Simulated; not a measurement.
# AlAs (F-43m): modes against uniaxial strain along [110], part 2 of 3

Wanted: the shifts of the zone-centre modes of AlAs (F-43m) with strain.

DFT PBE, scalar-relativistic, plane waves, PAW; PAW set soft_1.

So far. Step 3 (Tight relaxation): The forces vanish by symmetry and the pressure is 0.006 GPa, within the tolerances set. The cell now holds 23.49 Å³/atom.

## (4) Zone-centre response at rest

The modes at rest are the reference of the series, and the response to a field gives the dielectric tensor and the Born charges.

Input file input.yaml:

```yaml
crystal:
  lattice:
    - [0.0, 2.8640192811, 2.8640192811]
    - [2.8640192811, 0.0, 2.8640192811]
    - [2.8640192811, 2.8640192811, 0.0]
  atoms:
    - { symbol: Al, position: [0.0, 0.0, 0.0] }
    - { symbol: As, position: [0.75, 0.75, 0.75] }
kpoints:
  mp_grid: { grid: [12, 12, 12] }
hamiltonian:
  xc: pbe
  pseudopotentials: { kind: paw, paw: { folder: soft_1 } }
scf:
  occupations: { method: fixed }
output:
  eigenvalues: true
phonons:
  method: dfpt
  dielectric: true
  rigid_motions: translations
```

The run is started by

```sh
$ dft run input.yaml --threads 4 --pin off --max-ram 10240MiB --backend cpu --events-out ev --progress --plain --runs-dir out
```

Numbers of over 12 decimals in the logs are rounded to 6 here.

The program printed:

```text
[...]
Crystal: 2 atoms, lattice volume = 46.985 Å³
Basis set: ecut = 420 eV, 941 PW (Γ), exchange–correlation on 60×60×60 points (8 copies of the dense FFT grid, shifted against one another)
Bands: 13, of which v1, the nominal top of the filled ones, is band 9 counted from 1 (8 counted from 0)
Symmetry: 24 space group operations
k-points: 280 of 1728 (irreducible under 4 space group operations, time reversal used)
[...]
SCF iter   1: F=—  HF=-5394.743495 eV  |F-HF|=—  |Δ(HF+E_count)|=         —  Δρ=3.51e-2  dr2=6.55e-1  ethr=3.10e-3  ⟨swp⟩=4.6  Hψ=18702  notcnv=0  defer=458
[...]
SCF iter   8: F=-5394.624367 eV  HF=-5394.624367 eV  |F-HF|=2.64e-11  |Δ(HF+E_count)|=   1.77e-9  Δρ=2.06e-7  dr2=1.91e-11  ethr=1.00e-12  ⟨swp⟩=8.1  Hψ=22188  notcnv=0
SCF 1 converged in 8 iterations: F = -5394.624367 eV  dr2 = 1.91e-11
[...]
NSCF: frozen V_eff on 1 k-points
DFPT response loops at Γ: preconditioner auto → none (the input reference at scf.mixing.eps_inf says where Resta's filter doesn't serve); β = 0.50; Broyden in place of MSR1
── the response to a field inside a basis, on 12×12×12 k-points: an SCF that follows is theirs, and a resumed run solves both again ──
Bands: 10, of which v1, the nominal top of the filled ones, is band 9 counted from 1 (8 counted from 0)
k-points: 182 of 1728 (irreducible under 6 space group operations, time reversal used)
[...]
Eigensolver: Dense (182 Hₖ)
SCF iter   1: F=—  HF=-5394.622826 eV  |F-HF|=—  |Δ(HF+E_count)|=         —  Δρ=6.34e-5  dr2=7.28e-7  ethr=1.00e-1
[...]
SCF iter   3: F=-5394.622827 eV  HF=-5394.622827 eV  |F-HF|=1.38e-8  |Δ(HF+E_count)|=   3.44e-7  Δρ=7.86e-6  dr2=2.49e-8  ethr=1.38e-9
SCF 1 converged in 3 iterations: F = -5394.622827 eV  dr2 = 2.49e-8
[...]
WARN: field response: ε∞ stands inside a basis, on 12×12×12 points; the force constants stand on the 12×12×12 k-mesh, whose period is 13.29 times the interband length at k = (0.0000, 0.0000, 0.0000), direct gap 1.779 eV, under 14: take them and everything formed from them as unconverged, and compare with a denser kpoints.mp_grid
SCF converged after 8 iterations
Free energy (F): -5394.624367 eV
[...]
Internal energy: -5394.624367 eV  (E = F + TS)
E sigma→0 (E₀):  -5394.624367 eV
Fermi energy:    5.736436 eV
[...]
--- Band table (eV; the first three rows and the last of 280) ---
  k-point 0: bands = [... 5 lower, -5.9311, 5.7364, 5.7364, 5.7364, 7.5154, 9.9792, 9.9792, 9.9792]
  k-point 1: bands = [... 5 lower, -5.8658, 4.9472, 5.6632, 5.6632, 8.0703, 10.0787, 10.1115, 10.1115]
  k-point 2: bands = [... 5 lower, -5.6761, 3.6643, 5.4839, 5.4839, 8.3817, 10.4016, 10.4016, 10.7818]
  k-point 279: bands = [... 5 lower, -4.0550, 0.7545, 2.7011, 3.0400, 10.0528, 11.2024, 11.3213, 11.7629]
--- Phonons (Γ-DFPT): 2 representative perturbations + reference, on 280 of 1728 k-points (Σ response iterations 6) ---
  k mesh reduced under 4 symmetry operations, with k and −k counted as one. Each operation leaves every solved perturbation unchanged. A smaller set is not considered because the run solves the response to a homogeneous field
  ASR residual: 1.203e-4 → 0.000e0 eV/Å²; symmetrization residual: 1.665e-6 eV/Å²
  ASR residual per site (eV/Å²): 3.17e-5 1.20e-4
  Γ frequencies (cm⁻¹): 0.00 0.00 0.00 345.39 345.39 345.39
  ε∞ (high-frequency dielectric tensor):
        9.493670     0.000000     0.000000
        0.000000     9.493670     0.000000
        0.000000     0.000000     9.493670
  ε⁰ (static dielectric tensor: ions relaxed, cell fixed):
       11.562291     0.000000     0.000000
        0.000000    11.562291    -0.000000
        0.000000    -0.000000    11.562291
  ε⁰ − ε∞ (ionic part):
        2.068621    -0.000000     0.000000
       -0.000000     2.068621    -0.000000
        0.000000    -0.000000     2.068621
  softest optical mode at Γ: 345.39 cm⁻¹; the repairs (sum rule, projections) moved no ω² at Γ by more than (0.73 cm⁻¹)²
  Born effective charges Z* (e; rows j = field, columns β = displacement):
    site 0:
         2.16203   -0.00000   -0.00000
        -0.00000    2.16203    0.00000
         0.00000    0.00000    2.16203
    site 1:
        -2.16203    0.00000    0.00000
         0.00000   -2.16203   -0.00000
        -0.00000   -0.00000   -2.16203
  Z* charge neutrality: 1.321e-4 e pre-enforcement
  solved inside a basis spanned on kpoints, on 12×12×12 k-points, its susceptibility summed on 16×16×16: ε∞ is read to err by 2.8e-2, Z* by 1.6e-2 e (field_mesh: kpoints solves on kpoints); Z* is corrected for what the basis lacks
  optical modes at Γ without the LO–TO term, one row a degenerate level:
      ω (cm⁻¹)  modes    IR ((D/Å)²/amu)
        345.39      3            16.3088
  optical modes at Γ + LO–TO along q̂ = [1.0000, 0.0000, 0.0000]:
      ω (cm⁻¹)  modes    IR ((D/Å)²/amu)
        345.39      2            10.8725
        381.17      1             5.4363
  optical modes at Γ + LO–TO along q̂ = [0.0000, 1.0000, 0.0000]:
      ω (cm⁻¹)  modes    IR ((D/Å)²/amu)
        345.39      2            10.8725
        381.17      1             5.4363
  optical modes at Γ + LO–TO along q̂ = [0.0000, 0.0000, 1.0000]:
      ω (cm⁻¹)  modes    IR ((D/Å)²/amu)
        345.39      2            10.8725
        381.17      1             5.4363
```

Wall time 32 s (4 threads of Arm Neoverse V2, shared host); peak memory 0.87 GiB.

Reading the cycles: dr2 is the Hartree energy of the density residual (eV), the measure of convergence; HF is the Harris–Foulkes estimate of the energy, which meets the free energy F at convergence.

Numbers from this step:

| Property | Result |
| --- | --- |
| sum-rule residual before enforcement | 1.20e-4 eV/Å² |
| miss of the charge sum rule | 1.32e-4 e |
| estimated error of the dielectric tensor | 0.02768 |
| estimated error of the Born charges | 0.01575 e |
| point group | -43m |
| highest optical mode at the zone centre (no LO-TO term) | 345.4 cm⁻¹ |
| lowest optical zone-centre mode | 345.4 cm⁻¹ |
| mean high-frequency dielectric constant | 9.494 |
| largest Born charge (third of the trace) | 2.162 e |
| mean static dielectric constant | 11.56 |
| top of the zone-centre spectrum with the field | 381.2 cm⁻¹ |

Without the LO-TO term. Patterns of degenerate modes are one choice out of their space. Modes at Γ, with each element's share of the kinetic energy:

```
mode  frequency (cm⁻¹)  symmetry  Al %  As %
   1               0.0  acoustic    26    74
   2               0.0  acoustic    26    74
   3               0.0  acoustic    26    74
   4             345.4        T2    74    26
   5             345.4        T2    74    26
   6             345.4        T2    74    26
```

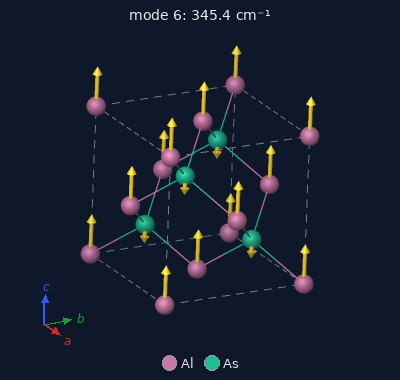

Displacement patterns of mode 6 at Γ; arrows are exaggerated. Bonds to atoms that aren't drawn are left out. Some periodic images of atoms are drawn too.

Optical modes at the zone centre, without and with the macroscopic field of the longitudinal modes; each column is sorted by frequency, so a row need not hold one and the same mode. Modes with and without the field, by row:

```
rank among optical modes  no field (cm⁻¹)  q along (1, 0, 0) (cm⁻¹)
                       1            345.4                     345.4
                       2            345.4                     345.4
                       3            345.4                     381.2
```

Born charge (rows field, columns displacement) (e), principal values of the symmetric part by kind of site:

```
atom  atoms with these values    low  middle   high   mean
 Al1                        1   2.16    2.16   2.16   2.16
 As2                        1  -2.16   -2.16  -2.16  -2.16
```

In full for Al1:

```
2.16 0.00 0.00
0.00 2.16 0.00
0.00 0.00 2.16
```

High-frequency dielectric tensor:

```
9.49 0.00 0.00
0.00 9.49 0.00
0.00 0.00 9.49
```

Static dielectric tensor (ions relaxed, fixed cell):

```
11.56  0.00  0.00
 0.00 11.56  0.00
 0.00  0.00 11.56
```

Transverse modes. Infrared lines, with heights relative to the strongest:

```
position (cm⁻¹)  label  relative intensity
            345     T2                 100
```

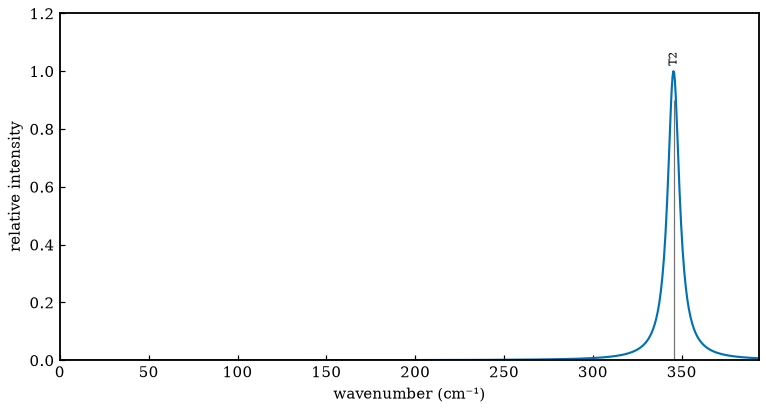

The infrared spectrum, broadened with Lorentzians of width 8 cm⁻¹; bars mark the lines.

Before it was imposed, the acoustic sum rule was missed by 1.2e-4 eV/Å² and the charge sum rule by 1.3e-4 e. Small misses are needed for a sound result but don't prove that mesh and cutoff are converged. The lowest optical mode is real, 345 cm⁻¹.

The log warns of the k mesh: “the force constants stand on the 12×12×12 k-mesh, whose period is 13.29 times the interband length at k = (0.0000, 0.0000, 0.0000), direct gap 1.779 eV, under 14: take them and everything formed from them as unconverged”. So the frequencies of this run count as unconverged too.

## (5) Relaxation of a member: uniaxial strain of +4 % along [110]

The cell takes a uniaxial strain of +4 % along [110]. The strained length and the angles are held, while the rest of the cell and the atoms relax.

input.yaml, the sections that differ from step 4:

```yaml
crystal:
  lattice:
    - [0.0578957025, 2.9206843499, 2.8233755409]
    - [2.9206843499, 0.0578957025, 2.8233755409]
    - [2.9785800523, 2.9785800523, -1.0e-10]
  atoms:
    - { symbol: Al, position: [-0.0020996401, -0.0020996401, 0.0020996401] }
    - { symbol: As, position: [0.7520996401, 0.7520996401, 0.7479003599] }
  conventional_axes: [[0, 0, 1], [1, -1, 0], [1, 1, -1]]
output:
  forces: true
  stress: true
  eigenvalues: true
relax:
  adjacent_minimum: "off"
  f_tol: 0.001
  max_steps: 60
  cell: { stress_tol: 0.01, fix: [a, angles] }
# kpoints, hamiltonian, scf: as in step 4
# phonons: removed
```

The program printed:

```text
[...]
Crystal: 2 atoms, lattice volume = 48.150 Å³
Basis set: ecut = 420 eV, 933 PW (Γ), exchange–correlation on 60×60×60 points (8 copies of the dense FFT grid, shifted against one another)
Bands: 13, of which v1, the nominal top of the filled ones, is band 9 counted from 1 (8 counted from 0)
Symmetry: 4 space group operations
[...]
k-points: 280 of 1728 (time reversal used)
[...]
--- Relaxed structure (3 steps of the walk, 3 accepted, 1 SCFs on fresh bases) ---
[...]
cell:  # Å, volume = 47.9059 Å³
    - [0.058006, 2.920574, 2.809274]
    - [2.920574, 0.058006, 2.809274]
    - [2.9785800523, 2.9785800523, -1.0274848941753555e-10]
  atoms:
    - { symbol: Al, position: [-0.00277892, -0.00277892, 0.00277892] }
    - { symbol: As, position: [0.752779, 0.752779, 0.747221] }
[key lines of the parts left out:]
SCF converged after 5 iterations
Free energy (F): -5394.601604 eV
Fermi energy:    5.645337 eV
P = ⅓ Tr σ = -1.2723 GPa (-12.723 kbar)
```

Wall time 16 s (4 threads); peak memory 0.54 GiB.

Step by step:

```
step  energy less that of the first step (eV)  largest force component (eV/Å)  pressure (GPa)  volume (Å³)
   1                                   0.0000                          0.0562           -1.55        48.15
   2                                  -0.0006                          0.0015           -1.27        47.91
   3                                  -0.0006                          0.0004           -1.27        47.91
  4*                                  -0.0005                          0.0004           -1.27        47.91
```

Relaxation steps marked * repeat the geometry before them on a plane-wave basis chosen anew for their cell, so energy and pressure can jump there.

The run keeps the 4 symmetry operations that it works with, so distortions that break them were not tested.

```
conventional cell, symmetrised  before  after  change
                         a (Å)   4.049  4.048  -0.0 %
                         b (Å)   4.212  4.212  -0.0 %
                         c (Å)   5.647  5.619  -0.5 %
              volume (Å³/atom)   24.08  23.95  -0.5 %
```

Final coordinates:

```cif
data_structure
_symmetry_space_group_name_H-M 'P 1'
_symmetry_Int_Tables_number 1
_cell_length_a 4.0528
_cell_length_b 4.0528
_cell_length_c 4.2123
_cell_angle_alpha 58.689
_cell_angle_beta 58.689
_cell_angle_gamma 59.926
_cell_volume 47.91
loop_
_atom_site_label
_atom_site_type_symbol
_atom_site_fract_x
_atom_site_fract_y
_atom_site_fract_z
_atom_site_occupancy
Al1 Al 0.99722 0.99722 0.00278 1
As2 As 0.75278 0.75278 0.74722 1
```

This step gave:

| Property | Result |
| --- | --- |
| pressure | -1.272 GPa |
| gap on the k-mesh | 1.225 eV |
| volume per atom | 23.95 Å³ |

The largest force component left is 0.37 meV/Å.

## (6) Zone-centre modes of the member: uniaxial strain of +4 % along [110]

The zone-centre modes follow for uniaxial strain of +4 % along [110].

input.yaml, the sections that differ from step 5:

```yaml
crystal:
  lattice:
    - [0.0580064438, 2.9205736086, 2.8092744352]
    - [2.9205736086, 0.0580064438, 2.8092744352]
    - [2.9785800523, 2.9785800523, -1.0e-10]
  atoms:
    - { symbol: Al, position: [-0.0027789156, -0.0027789156, 0.0027789156] }
    - { symbol: As, position: [0.7527789156, 0.7527789156, 0.7472210844] }
output:
  eigenvalues: true
phonons:
  method: dfpt
# kpoints, hamiltonian, scf: as in step 5
# relax: removed
```

The program printed:

```text
zone centre: on kpoints.mp_grid the ground state, and the responses unless they are solved on pairs of k-points, stand on 476 of the mesh's 1728 k-points, reduced under 2 symmetry operations, with k and −k counted as one. Each operation leaves every solved displacement unchanged or reverses it
[...]
Crystal: 2 atoms, lattice volume = 47.906 Å³
Basis set: ecut = 420 eV, 933 PW (Γ), exchange–correlation on 60×60×60 points (8 copies of the dense FFT grid, shifted against one another)
Bands: 13, of which v1, the nominal top of the filled ones, is band 9 counted from 1 (8 counted from 0)
Symmetry: 4 space group operations
k-points: 476 of 1728 (irreducible under 2 space group operations, time reversal used)
[...]
SCF iter   1: F=—  HF=-5394.718965 eV  |F-HF|=—  |Δ(HF+E_count)|=         —  Δρ=3.44e-2  dr2=6.50e-1  ethr=3.10e-3  ⟨swp⟩=4.6  Hψ=31777  notcnv=0  defer=845
[...]
SCF iter   9: F=-5394.601604 eV  HF=-5394.601604 eV  |F-HF|=5.46e-12  |Δ(HF+E_count)|=  7.09e-11  Δρ=9.11e-8  dr2=4.25e-12  ethr=1.00e-12  ⟨swp⟩=6.2  Hψ=27090  notcnv=0
SCF 1 converged in 9 iterations: F = -5394.601604 eV  dr2 = 4.25e-12
[...]
SCF converged after 9 iterations
Free energy (F): -5394.601604 eV
[...]
Internal energy: -5394.601604 eV  (E = F + TS)
E sigma→0 (E₀):  -5394.601604 eV
Fermi energy:    5.645338 eV
[...]
--- Band table (eV; the first three rows and the last of 476) ---
  k-point 0: bands = [... 5 lower, -6.0229, 5.3611, 5.6215, 5.6453, 7.1193, 9.5806, 9.7569, 9.9876]
  k-point 1: bands = [... 5 lower, -5.9614, 4.6385, 5.5093, 5.5436, 7.7345, 9.6863, 9.8599, 10.1041]
  k-point 2: bands = [... 5 lower, -5.7828, 3.3844, 5.3519, 5.3625, 8.1638, 9.9801, 10.3395, 10.4975]
  k-point 475: bands = [... 5 lower, -4.1677, 0.4649, 3.1383, 3.5477, 6.8705, 7.7041, 15.3214, 15.4991]
[...]
ASR residual: 4.178e-5 → 0.000e0 eV/Å²; symmetrization residual: 1.477e-6 eV/Å²
  ASR residual per site (eV/Å²): 1.29e-5 4.18e-5
  Γ frequencies (cm⁻¹): 0.00 0.00 0.00 329.69 335.50 344.39
  non-analytic LO–TO correction: not included (Born effective charges unavailable; polar crystals: no LO–TO splitting at Γ)
```

Elapsed: 31 s, on 4 threads; peak memory 1.1 GiB; 2 min of CPU time.

This step gave:

- sum-rule residual before enforcement: 4.18e-5 eV/Å²
- point group: mm2
- highest optical mode at the zone centre (no LO-TO term): 344.4 cm⁻¹
- lowest optical zone-centre mode: 329.7 cm⁻¹

Without the LO-TO term. Patterns of degenerate modes are one choice out of their space. Modes at Γ, with each element's share of the kinetic energy:

```
mode  frequency (cm⁻¹)  symmetry  Al %  As %
   1               0.0  acoustic    26    74
   2               0.0  acoustic    26    74
   3               0.0  acoustic    26    74
   4             329.7        B2    74    26
   5             335.5        A1    74    26
   6             344.4        B1    74    26
```

Without the LO-TO term the lowest optical mode is real, 330 cm⁻¹, and the highest lies at 344.4 cm⁻¹.

## (7) A member of the series: uniaxial strain of -4 % along [110]

The cell takes a uniaxial strain of -4 % along [110]. The strained length and the angles are held, while the rest of the cell and the atoms relax.

input.yaml, the sections that differ from step 6:

```yaml
crystal:
  lattice:
    - [-0.0584046641, 2.8078631739, 2.9026660956]
    - [2.8078631739, -0.0584046641, 2.9026660956]
    - [2.7494585099, 2.7494585099, 0.0]
  atoms:
    - { symbol: Al, position: [0.0022149584, 0.0022149584, -0.0022149584] }
    - { symbol: As, position: [0.7477850416, 0.7477850416, 0.7522149584] }
  conventional_axes: [[0, 0, 1], [1, -1, 0], [1, 1, -1]]
output:
  forces: true
  stress: true
  eigenvalues: true
relax:
  adjacent_minimum: "off"
  f_tol: 0.001
  max_steps: 60
  cell: { stress_tol: 0.01, fix: [a, angles] }
# kpoints, hamiltonian, scf: as in step 6
# phonons: removed
```

The program printed:

```text
[...]
Crystal: 2 atoms, lattice volume = 45.750 Å³
Basis set: ecut = 420 eV, 905 PW (Γ), exchange–correlation on 54×54×54 points (8 copies of the dense FFT grid, shifted against one another)
Bands: 13, of which v1, the nominal top of the filled ones, is band 9 counted from 1 (8 counted from 0)
Symmetry: 4 space group operations
[...]
k-points: 280 of 1728 (time reversal used)
[...]
--- Relaxed structure (3 steps of the walk, 3 accepted, 1 SCFs on fresh bases) ---
[...]
cell:  # Å, volume = 45.9585 Å³
    - [-0.058851, 2.808310, 2.914986]
    - [2.808310, -0.058851, 2.914986]
    - [2.7494585099, 2.7494585099, 4.736114486580335e-11]
  atoms:
    - { symbol: Al, position: [0.00297922, 0.00297922, -0.00297922] }
    - { symbol: As, position: [0.747021, 0.747021, 0.752979] }
[key lines of the parts left out:]
SCF converged after 5 iterations
Free energy (F): -5394.598029 eV
Fermi energy:    6.233815 eV
P = ⅓ Tr σ = 1.5204 GPa (15.204 kbar)
```

Wall time 15 s (4 threads); peak memory 0.52 GiB.

The steps of the relaxation:

```
step  energy less that of the first step (eV)  largest force component (eV/Å)  pressure (GPa)  volume (Å³)
   1                                   0.0000                          0.0871            1.89        45.75
   2                                  -0.0007                          0.0174            1.55        45.95
   3                                  -0.0007                          0.0005            1.52        45.96
  4*                                  -0.0007                          0.0005            1.52        45.96
```

Relaxation steps marked * repeat the geometry before them on a plane-wave basis chosen anew for their cell, so energy and pressure can jump there.

Forces are held to the 4 operations that the run works with; a distortion that breaks them can't arise in this run.

```
conventional cell, symmetrised  before  after  change
                         a (Å)   3.888  3.888  +0.0 %
                         b (Å)   4.054  4.055  +0.0 %
                         c (Å)   5.805  5.830  +0.4 %
              volume (Å³/atom)   22.87  22.98  +0.5 %
```

The relaxed structure:

```cif
data_structure
_symmetry_space_group_name_H-M 'P 1'
_symmetry_Int_Tables_number 1
_cell_length_a 4.0481
_cell_length_b 4.0481
_cell_length_c 3.8883
_cell_angle_alpha 61.297
_cell_angle_beta 61.297
_cell_angle_gamma 60.109
_cell_volume 45.96
loop_
_atom_site_label
_atom_site_type_symbol
_atom_site_fract_x
_atom_site_fract_y
_atom_site_fract_z
_atom_site_occupancy
Al1 Al 0.00298 0.00298 0.99702 1
As2 As 0.74702 0.74702 0.75298 1
```

This step gave:

```yaml
pressure: 1.520 GPa
gap_on_the_k_mesh: 1.144 eV
volume_per_atom: 22.98 Å³
```

The largest force component left is 0.46 meV/Å.

[end of part 2 of 3]

[Logs are printed without paths, hosts, clocks, repeated set-up lines and the standing remarks that a program may print on its own settings, such as how far it seeks lower states.]

[Hosts, paths, dates, database ids (printed as entryN), source tags and the programs' standing remarks are cut or masked in the printed files.]
